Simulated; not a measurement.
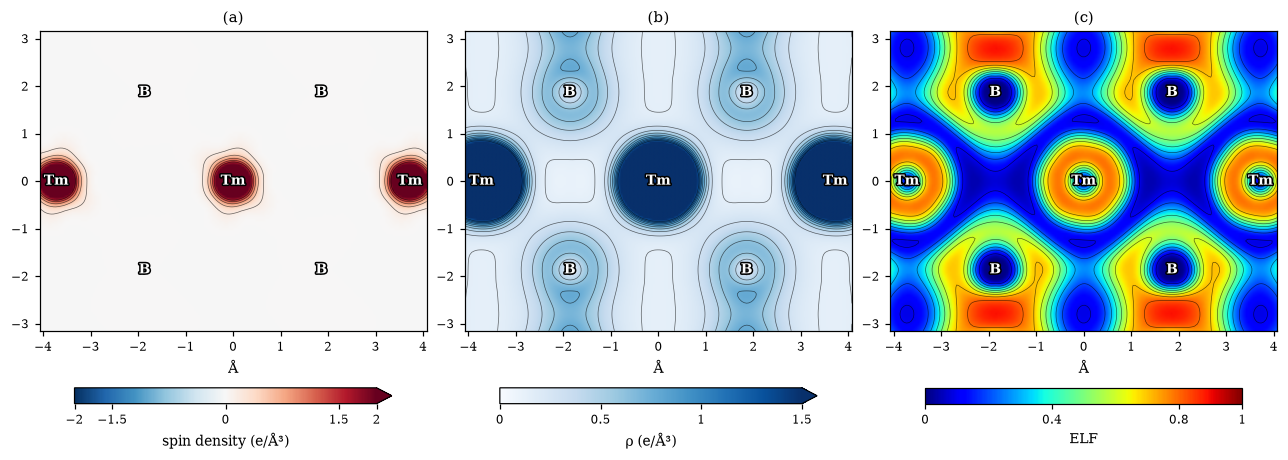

Figure 1: TmB$_{2}$. (a) spin density; (b) valence pseudo-density; (c) electron localisation function on the (110) plane of the conventional cell.

Space group P6/mmm; computed pressure about 5 GPa in this cell; the SCF solution may not be the lowest one; no Hubbard U on the f states and no spin–orbit coupling; the program warned that a lower state may break the symmetry and an open shell was started evenly filled; spin-polarised.

Theory: Kohn-Sham DFT of a periodic cell, PBE, built-in PAW.

In a PAW calculation such maps are meaningful between the atoms, not at the nuclei.

```cif
data_structure
_symmetry_space_group_name_H-M 'P 1'
_symmetry_Int_Tables_number 1
_cell_length_a 3.2354
_cell_length_b 3.2354
_cell_length_c 3.7221
_cell_angle_alpha 90.000
_cell_angle_beta 90.000
_cell_angle_gamma 120.000
_cell_volume 33.74
loop_
_atom_site_label
_atom_site_type_symbol
_atom_site_fract_x
_atom_site_fract_y
_atom_site_fract_z
_atom_site_occupancy
Tm1 Tm 0.00000 0.00000 0.00000 1
B1 B 0.66667 0.33333 0.50000 1
B2 B 0.33333 0.66667 0.50000 1
```

> What do the fields say about this system?

- Atoms in the plane: Tm and B.
- Tm–B (2.64 Å): the density is about 0.26 e/Å³ at the midpoint; the ELF peaks at about 0.60 in the valence shell of B, 0.8 Å from its nucleus, and is about 0.15 at the midpoint.
- Between the atoms the lowest density in this plane is 0.1 e/Å³.
- The features right at Tm lie inside the PAW spheres, where the map follows smoothed inner orbitals and isn't to be read closely.
- The spin density sits on Tm: +1.6 μB in one cell of 3 atoms: parallel moments, as they must be, since the calculation's own cell holds one magnetic site. The cell of the calculation (3 atoms) carries 1.6 μB of net spin moment.

The PBE single point behind this (3 atoms in its input) took 36 s of wall time on 2 threads of Intel Xeon at 2.7 GHz, with a peak memory of 0.4 GiB. The command was `dft run input.yaml --threads 2 --pin off --max-ram 5120MiB --backend cpu --events-out ev --progress --plain --runs-dir out`. The host was shared, and the program was a development build.
